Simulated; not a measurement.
# Atomic motion in the optical modes of BN

BN, orthorhombic, space group Fmm2 (No. 42); a = 2.490 Å, b = 6.556 Å and c = 4.306 Å. Drawn are two of the zone-centre modes. The arrows give direction and relative size of each atom's displacement. Modes computed with LDA by linear response, at the computed lattice constants.

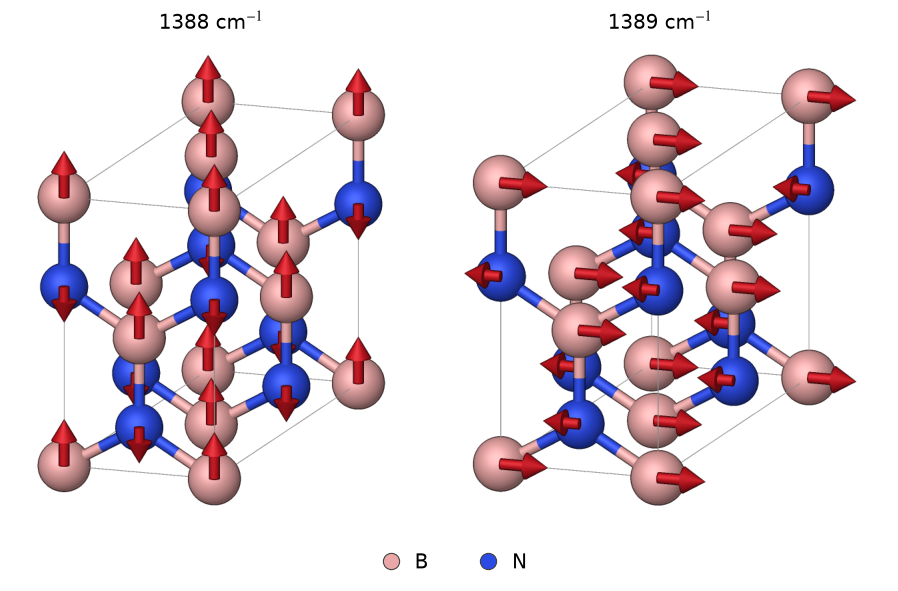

The mode at 1388 cm⁻¹: the B and N atoms move against each other, B 1.3 times as far as N, the inverse of their mass ratio. It absorbs infrared light. The mode at 1389 cm⁻¹: the B and N atoms move against each other, B 1.3 times as far as N, the inverse of their mass ratio. It absorbs infrared light. The electric field that a polar vibration sets up near the zone centre splits off a longitudinal mode at a higher frequency, which isn't drawn here.

Away from the zone centre this structure has imaginary frequencies with LDA, so it isn't stable at this level.

This is not the usual form of BN, which has the space group P6₃/mmc.

Run time: 33 s on 4 threads of Arm Neoverse V1, shared host (DFPT phonons, LDA, BN, 2 atoms, k-mesh 12×12×12, cutoff 420 eV).
